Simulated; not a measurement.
```
Ca Zn
1.0
     2.50473   -1.44611   -2.04588
     0.00000    2.89222   -2.04588
     2.50473    1.44611    2.04588
Ca Zn
1 1
Direct
  0.00000 0.00000 0.00000
  0.50000 0.50000 0.50000
```

Space group Pm-3m; a structure from a database of computed crystals, not necessarily the ambient phase.

The calculation used DFT LDA, scalar-relativistic, plane waves, PAW.

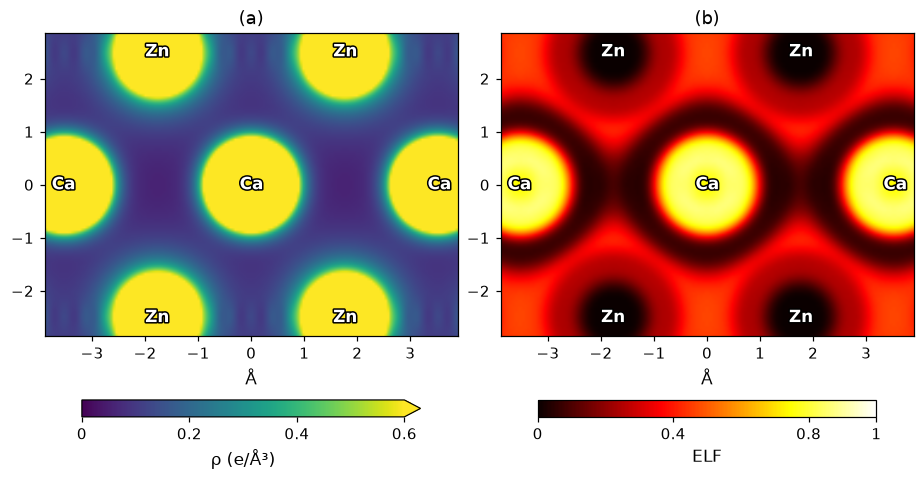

CaZn. (a) valence electron density; (b) electron localisation function on the (011) plane of the conventional cell.

In a PAW calculation such maps are meaningful between the atoms, not at the nuclei.

Q: Describe what can be read from this map.

A:
- The plane passes through Ca and Zn nuclei.
- Ca–Zn (3.07 Å): ρ at the midpoint is about 0.12 e/Å³; the ELF is about 0.20 at the midpoint (no localised pair shows between them).
- Between the atoms the lowest density in this plane is 0.06 e/Å³.
- The features right at Ca lie inside the PAW spheres, where the map follows smoothed inner orbitals and isn't to be read closely.

Timing: the LDA single point behind this (2 atoms in its input) took 18 s of wall time on one thread of Arm Neoverse V2, with a peak memory of 0.5 GiB. The host was shared, so the time is rough. The program was a development build.
